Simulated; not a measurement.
# O vacancy in SnO₂: how the atoms around it move

An O vacancy in SnO₂, a crystal with space group P4₂/mnm: charge state +1, in a supercell of 71 atoms whose total spin moment was set to 1 μB. The atoms were relaxed with r²SCAN.

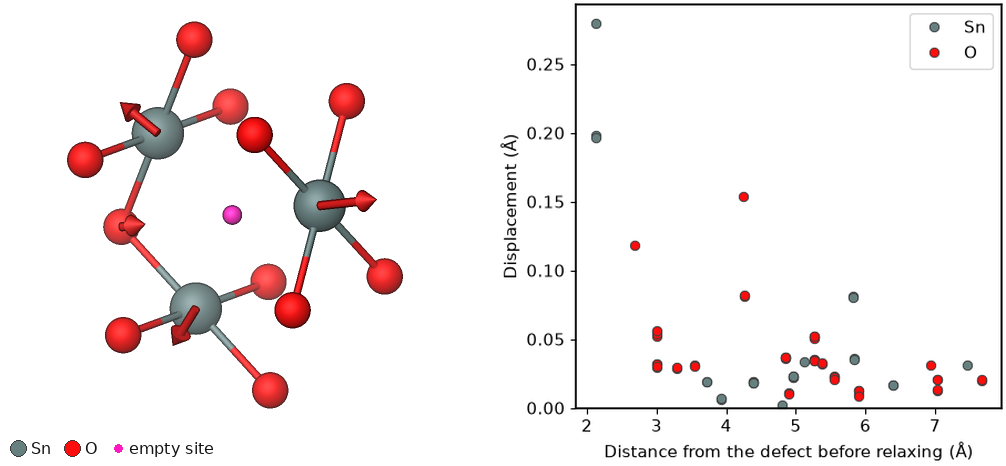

Left: the surroundings of the defect before relaxing, with arrows 5 times as long as the displacements. Right: how far each atom moves.

The nearest neighbours of the empty site are three Sn. Their distance from it grows from 2.13 to 2.35 Å on average. They don't all do so alike: afterwards they lie between 2.32 and 2.40 Å away. The largest displacement is 0.28 Å; beyond 4.9 Å, half the shortest distance between a defect and its periodic image, no atom moves by more than 0.09 Å.

Run time: 5.3 min on 4 threads of Arm Neoverse V2, shared host (relaxation of atoms, r2SCAN, spin-polarised, Sn24O47, 71 atoms, charge +1, k-mesh 1×1×1, cutoff 500 eV).
